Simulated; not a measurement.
# Single-point calculation, with input and output: WS₂

The run: single-point calculation of WS₂ (9 atoms in the cell). Method and program: DFT r2SCAN, scalar-relativistic, plane waves, PAW, no spin polarisation.

The structure derives from an entry of the Crystallography Open Database. It belongs to a series of runs on one base structure; here: the crystal above the cut slid by 0.75 of the vector 1 a1 + 1 a2 (5.470 Å). Figures and captions count atoms from 1; the log counts them from 0 in places.

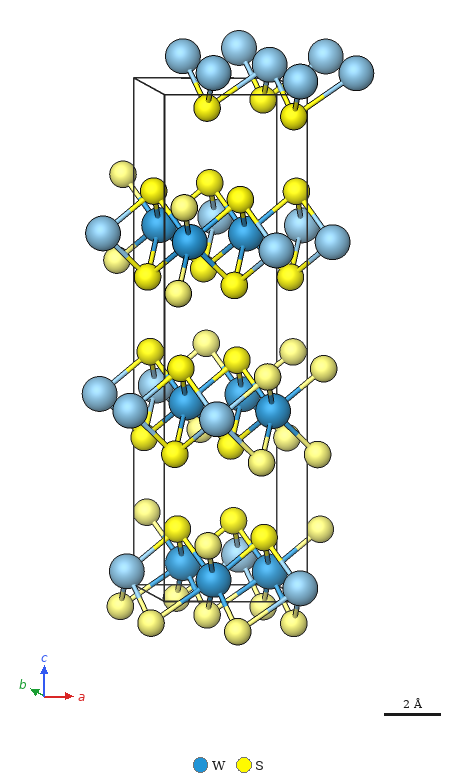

Fig. 1: The structure (ball-and-stick view of the cell 2 times as large as that of the calculation, set on its symmetry axes, seen slightly off an axis; neighbours outside the cell are drawn fainter). An atom can appear more than once, as a periodic image.

### Key numbers

```json
{"quantity": "outcome", "value": "converged"}
{"quantity": "space group (tolerance 0.01 Å)", "value": "Cm (8)"}
{"quantity": "electrons treated", "value": "78"}
{"quantity": "free energy", "value": "−36633.3273 eV"}
{"quantity": "Fermi energy", "value": "12.078 eV"}
{"quantity": "gap on the k-point mesh", "value": "none (metallic)"}
{"quantity": "pressure", "value": "5.01 GPa"}
{"quantity": "largest force (length of the vector)", "value": "2.552 eV/Å"}
{"quantity": "hardware", "value": "2 threads of Intel Xeon (Granite Rapids), 32 GiB of memory available, shared host"}
{"quantity": "wall time", "value": "26 s (CPU time 51 s)"}
{"quantity": "peak memory", "value": "0.96 GiB"}
```

Spin–orbit coupling is left out, which matters for W.

### The input
```yaml
crystal:
  lattice:
    - [-1.5790003843, -2.7349088907, 0.0]
    - [1.5790003843, -2.7349088907, 0.0]
    - [0.0, -4.1023633361, 18.48999]
  atoms:
    - { symbol: W, position: [-0.532125, -0.532125, 0.7095] }
    - { symbol: W, position: [0.3012083333, 0.3012083333, 0.0428333333] }
    - { symbol: W, position: [0.3845416667, 0.3845416667, 0.3761666667] }
    - { symbol: S, position: [0.65515, 0.65515, 0.4598] }
    - { symbol: S, position: [-0.2615166667, -0.2615166667, 0.7931333333] }
    - { symbol: S, position: [0.5718166667, 0.5718166667, 0.1264666667] }
    - { symbol: S, position: [0.782125, 0.782125, 0.2905] }
    - { symbol: S, position: [-0.1345416667, -0.1345416667, 0.6238333333] }
    - { symbol: S, position: [-0.0512083333, -0.0512083333, 0.9571666667] }
basis:
  ecutwfc: 500
kpoints:
  mp_grid: { grid: [10, 10, 2] }
hamiltonian:
  xc: r2scan
scf:
  occupations: { method: gaussian, width: 0.05 }
output:
  forces: true
  stress: true
  eigenvalues: true
  write_density: true
  write_potential: true
  elf: true
  volumetric_format: npy
```

Launched with:
```bash
dft run input.yaml --threads 2 --pin off --max-ram 5120MiB --backend cpu --events-out ev --progress --plain --runs-dir out
```

### The program's output
```
Engine: dft, x86_64-unknown-linux-gnu
Pseudopotentials: kind: paw
Pseudopotential: W, paw, valence charge 14, recommended cutoff 500 eV (meta_gga), W.paw
Pseudopotential: S, paw, valence charge 6, recommended cutoff 500 eV (meta_gga), S.paw
Functional definition: r2SCAN
  parameter k0 = 0.174
  parameter k1 = 0.065
  parameter a1 = 4.9479
  exchange = r2scan_x(k0 = k0, k1 = k1, a1 = a1)
  correlation = r2scan_c
Crystal: 9 atoms, lattice volume = 159.695 Å³
Basis set: ecut = 500 eV, 4031 PW (Γ), exchange–correlation on 96×96×576 points (64 copies of the dense FFT grid, shifted against one another)
Bands: 48, of which v1, the nominal top of the filled ones, is band 39 counted from 1 (38 counted from 0)
Symmetry: 2 space group operations
Space group: Cm (ITA 8), of the structure as read, at distance tolerance 5.4e-5 Å
k-points: 62 of 200 (time reversal used)
Non-local potential: W, projectors of the file, l = 0: 3, l = 1: 2, l = 2: 2, l = 3: 1
Non-local potential: S, projectors of the file, l = 0: 2, l = 1: 2, l = 2: 2
PAW form: soft (Blöchl's): semilocal exchange-correlation on the pseudo side does not see the compensation charge
PAW frozen core: W, regenerated for the run's functional (the file was generated under x = pbe(κ = 0.804, μ = 0.2195149727645171), c = pbe(β = 0.06672455060314922))
PAW frozen core: S, regenerated for the run's functional (the file was generated under x = pbe(κ = 0.804, μ = 0.2195149727645171), c = pbe(β = 0.06672455060314922))
PAW one-centre angular grid: W, 590 points (default); XC on 160 Gauss nodes
PAW one-centre angular grid: S, 302 points (default); XC on 160 Gauss nodes
Initial density: superposition of atomic densities (neutral atoms: chi_scale 0, normalization atom), corrected by the library's trained network
Initial wavefunctions: pseudopotential atomic-orbital guess
Functional: x = r2scan, c = r2scan; τ floored in thin density (d = 2e-4 eV/Å³)
SCF iter   1: F=—  HF=-36633.121086 eV  |F-HF|=—  |Δ(HF+E_count)|=         —  Δρ=7.76e-3  dr2=9.91e-2  dr2_τ=2.58e-1  ethr=1.77e-3  ⟨swp⟩=6.8  Hψ=12793  notcnv=0  defer=3
preconditioner: auto → LDOS  [metal: Δε(μ)=0.031 eV  Ē_g=8.750 eV  σ=0.050 eV  W_gap=0.33  n_scr=38 (ndim 8)  ℏωp=21.6 eV  f_vac=0.014  D(μ)=1.45/eV (n_scr^D=6)  β→1.0]
SCF iter   2: F=—  HF=-36633.403569 eV  |F-HF|=—  |Δ(HF+E_count)|=   2.82e-1  Δρ=9.35e-3  dr2=5.05e-1  dr2_τ=1.95e-2  ethr=1.27e-4  ⟨swp⟩=3.0  Hψ=6436  notcnv=0  defer=168
SCF iter   3: F=—  HF=-36633.401574 eV  |F-HF|=—  |Δ(HF+E_count)|=   1.99e-3  Δρ=6.68e-3  dr2=6.30e-1  dr2_τ=7.88e-3  ethr=1.27e-4  ⟨swp⟩=4.8  Hψ=7370  notcnv=0  defer=170
SCF iter   4: F=—  HF=-36633.366705 eV  |F-HF|=—  |Δ(HF+E_count)|=   3.49e-2  Δρ=5.17e-3  dr2=3.25e-1  dr2_τ=2.49e-4  ethr=1.27e-4  ⟨swp⟩=1.8  Hψ=3659  notcnv=0  defer=172
SCF iter   5: F=—  HF=-36633.328913 eV  |F-HF|=—  |Δ(HF+E_count)|=   3.78e-2  Δρ=1.16e-3  dr2=2.01e-2  dr2_τ=1.53e-4  ethr=1.27e-4  ⟨swp⟩=3.0  Hψ=4732  notcnv=0  defer=172
SCF iter   6: F=—  HF=-36633.327297 eV  |F-HF|=—  |Δ(HF+E_count)|=   1.62e-3  Δρ=3.54e-4  dr2=6.67e-4  dr2_τ=3.24e-5  ethr=2.58e-5  ⟨swp⟩=2.0  Hψ=3565  notcnv=0  defer=172
SCF iter   7: F=—  HF=-36633.327268 eV  |F-HF|=—  |Δ(HF+E_count)|=   2.88e-5  Δρ=2.00e-4  dr2=1.16e-4  dr2_τ=1.04e-5  ethr=8.55e-7  ⟨swp⟩=2.0  Hψ=4149  notcnv=0  defer=172
SCF iter   8: F=—  HF=-36633.327279 eV  |F-HF|=—  |Δ(HF+E_count)|=   1.09e-5  Δρ=9.25e-5  dr2=1.42e-5  dr2_τ=5.67e-7  ethr=1.49e-7  ⟨swp⟩=2.0  Hψ=3964  notcnv=0  defer=172
SCF iter   9: F=—  HF=-36633.327256 eV  |F-HF|=—  |Δ(HF+E_count)|=   2.28e-5  Δρ=5.96e-5  dr2=1.88e-5  dr2_τ=7.53e-7  ethr=1.82e-8  ⟨swp⟩=2.0  Hψ=4688  notcnv=0  defer=175
SCF iter  10: F=—  HF=-36633.327256 eV  |F-HF|=—  |Δ(HF+E_count)|=   7.61e-8  Δρ=2.14e-5  dr2=4.88e-7  dr2_τ=1.95e-8  ethr=1.82e-8  ⟨swp⟩=2.0  Hψ=4066  notcnv=0  defer=175
SCF iter  11: F=—  HF=-36633.327258 eV  |F-HF|=—  |Δ(HF+E_count)|=   1.31e-6  Δρ=8.36e-6  dr2=1.16e-7  dr2_τ=1.46e-8  ethr=6.25e-10  ⟨swp⟩=2.0  Hψ=5003  notcnv=0  defer=175
SCF iter  12: F=-36633.327258 eV  HF=-36633.327258 eV  |F-HF|=1.73e-8  |Δ(HF+E_count)|=   1.76e-7  Δρ=2.96e-6  dr2=8.07e-9  dr2_τ=3.89e-10  ethr=1.28e-10  ⟨swp⟩=16.0  Hψ=23798  notcnv=0
SCF 1 converged in 12 iterations: F = -36633.327258 eV  dr2 = 8.07e-9
  greatest PAW one-centre occupation: 0.999 electrons in one spin orbital (limit 2), on the W atom at site 2 (counted from 0), in its partial waves of l = 0
```

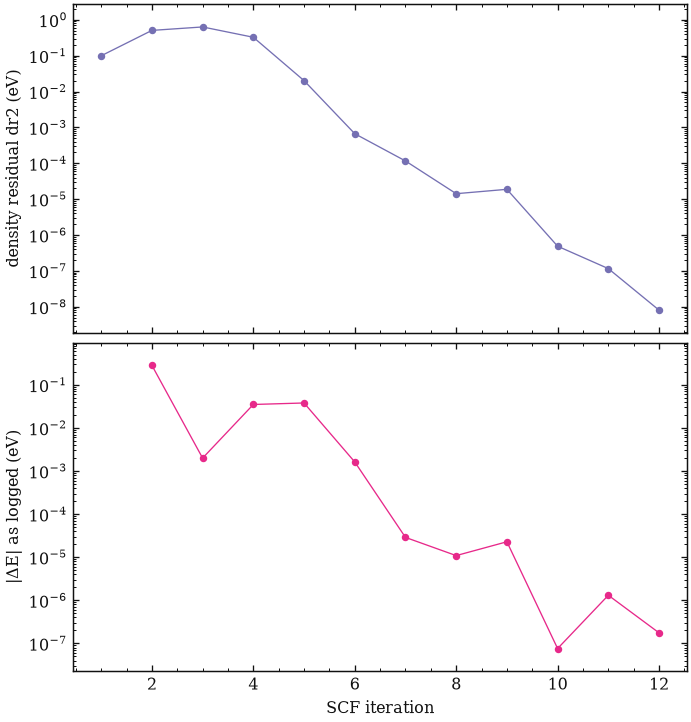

Fig. 2: Convergence of the self-consistent field: density residual dr2 and size of the energy change against the SCF iteration. The residual comes down, with one marked jump up, by a factor of about 5, at step 2.

```
SCF converged after 12 iterations
Free energy (F): -36633.327258 eV
Harris-Foulkes:  -36633.327258 eV  (|F-HF|=1.73e-8)
Internal energy: -36633.325809 eV  (E = F + TS)
E sigma→0 (E₀):  -36633.326534 eV
Entropy (-TS):   -0.001449 eV (-0.161 meV/atom)
Fermi energy:    12.078418 eV
--- Per-component energies (eV) ---
  E_band       = -620.167862
  E_kinetic    = 2005.919225
  E_local      = -5277.610903  (includes V_loc(G=0)·N_el)
  E_nonlocal   = 174.410620
  E_hartree    = 2096.916978
  E_xc         = -1301.627477
  E_vxc        = -1352.277260  (∫ρ·V_xc dr)
  E_paw        = -29437.134800  (= ΣΔE_a)
  E_vpaw       = -431.326954  (= ΣTr[D̂ρ^β])
  E_aug_tail   = -0.000141  (compensation charges beyond the density's cutoff)
  E_vtau       = 66.884457  (kinetic-family band-sum trace: ∫τ·v_τ [+ j·A + Jᵃ·Aᵃ] dr)
  E_ewald      = -4891.776866
  E_core_change = -2.422447  (= ΣΔE_core)
  E_smearing   = -0.001449  (= −TS)
  E_closure    = 0.000000  (closes the sum)
  Σ components = -36633.327258   (vs F -36633.327258, Δ=0.00e0)
--- Forces (eV/Å), atoms counted from 1 ---
  atom   1  W     -0.00000000    -0.00406731    -0.61753384
  atom   2  W      0.00000000     1.39370792     1.25178359
  atom   3  W     -0.00000000    -0.00024842    -0.62088606
  atom   4  S      0.00000000     0.00022402     0.25802443
  atom   5  S      0.00000000    -0.00495134     0.24022630
  atom   6  S      0.00000000     0.67200776     0.28731793
  atom   7  S      0.00000000     0.00255148     0.34580402
  atom   8  S      0.00000000     0.00153108     0.36002368
  atom   9  S     -0.00000000    -2.06074428    -1.50476396
  max |Σ_I F_I| component: 1.09e-5 eV/Å
--- Stress (GPa, compression-positive) ---
        6.758491      -0.000000       0.000000
       -0.000000       3.414452       4.365256
        0.000000       4.365256       4.858263
  P = ⅓ Tr σ = 5.0104 GPa (50.104 kbar)
--- Band table (eV; the first three rows and the last of 62) ---
  k-point 0: bands = ["-64.9217", "-64.9023", "-64.8786", "-28.5785", "-28.5598", "-28.5123", "-28.4610", "-28.3939", "-28.3936", "-28.3904", "-28.3746", "-28.3739", "-4.7749", "-4.6208", "-4.6029", "-3.0624", "-3.0238", "-2.7227", "3.6698", "4.3953", "4.4092", "7.2672", "7.2816", "7.8856", "7.8856", "7.9055", "7.9060", "8.0854", "8.3301", "9.1974", "9.1975", "9.2228", "9.2229", "9.8084", "9.8663", "10.2421", "10.4546", "11.4174", "11.4827", "12.0307", "12.6527", "13.9930", "13.9964", "14.0531", "14.0546", "14.1699", "14.1870", "14.2695"]
  k-point 1: bands = ["-64.9217", "-64.9023", "-64.8786", "-28.5785", "-28.5598", "-28.5123", "-28.4610", "-28.3939", "-28.3936", "-28.3904", "-28.3746", "-28.3739", "-4.7316", "-4.7197", "-4.5440", "-3.1597", "-2.8449", "-2.8078", "3.8806", "3.8957", "4.7344", "7.1599", "7.2672", "7.8855", "7.8856", "7.9052", "7.9061", "7.9329", "9.0558", "9.0928", "9.1973", "9.1976", "9.2229", "9.2231", "9.8084", "10.3409", "10.9382", "10.9919", "11.6121", "12.0307", "12.6528", "13.9962", "13.9975", "14.0455", "14.0524", "14.1904", "14.1904", "14.2446"]
  k-point 2: bands = ["-64.9197", "-64.9003", "-64.8766", "-28.5715", "-28.5527", "-28.5055", "-28.4947", "-28.4318", "-28.4123", "-28.4040", "-28.4024", "-28.3828", "-4.5934", "-4.4532", "-4.4087", "-3.0226", "-2.9407", "-2.6773", "3.8929", "4.5207", "4.6892", "6.6598", "7.4486", "7.4708", "7.5146", "7.7675", "8.0509", "8.0728", "8.2653", "8.9043", "8.9318", "8.9628", "9.1179", "9.2709", "9.9864", "10.1829", "10.6100", "10.9218", "11.2104", "12.0004", "13.0497", "13.8086", "13.9077", "13.9738", "14.0364", "14.0550", "14.0680", "14.3371"]
  k-point 61: bands = ["-64.9007", "-64.8813", "-64.8579", "-28.7792", "-28.7629", "-28.7596", "-28.5501", "-28.5045", "-28.4857", "-28.4846", "-28.4653", "-28.4429", "-2.7872", "-2.4199", "-2.3754", "-2.1501", "-2.0963", "-1.6757", "3.8991", "4.0487", "4.0911", "5.2771", "5.4068", "5.5539", "6.0481", "6.1717", "6.3249", "6.6752", "7.2743", "7.3189", "8.3869", "8.4474", "8.9381", "9.5032", "9.5771", "9.7886", "9.8137", "9.9552", "10.3589", "13.7638", "14.0257", "14.0571", "14.0851", "14.4115", "14.5088", "15.0639", "15.2928", "15.6979"]
```

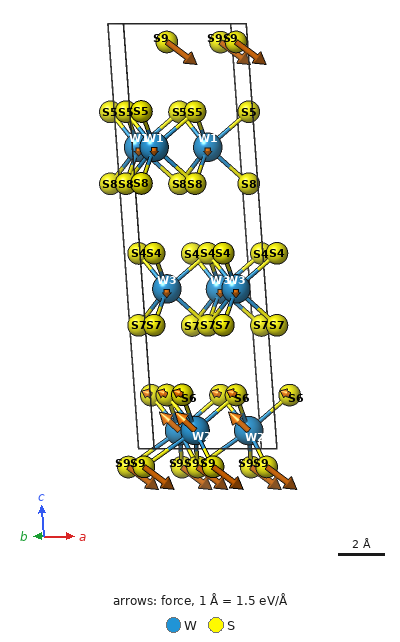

Fig. 3: Forces on the atoms as orange arrows (ball-and-stick view of the cell 2 times as large as that of the calculation, set on its symmetry axes, seen at an oblique angle; bonded neighbours outside the cell are drawn too; atoms are numbered from 1 in the order of the input). The largest act on S9 (2.55 eV/Å); W2 (1.87 eV/Å). The geometry is not a stationary point of this energy.

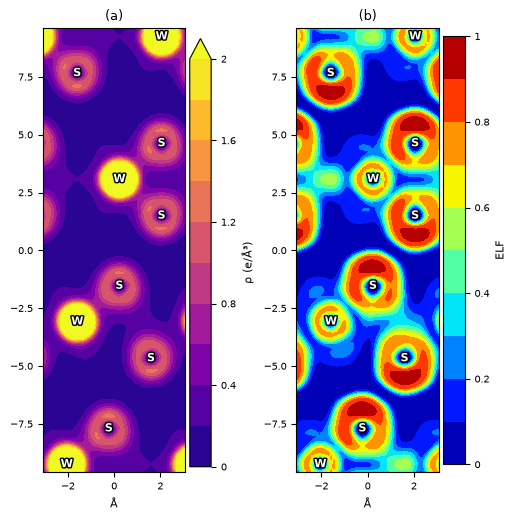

Fig. 4: (a) valence pseudo-density; (b) ELF on the (010) plane of the conventional cell. W–S (2.39 Å): the density is about 0.65 e/Å³ at the midpoint; the ELF is about 0.50 at the midpoint. Away from the nuclei the density in this plane falls to 0.01 e/Å³ at its lowest. The ELF has a maximum of about 0.55 in the space between the atoms. The strong features right at W lie inside the PAW spheres (semicore, d or f shells) and say nothing about bonding. In a PAW calculation such maps are meaningful between the atoms, not at the nuclei.
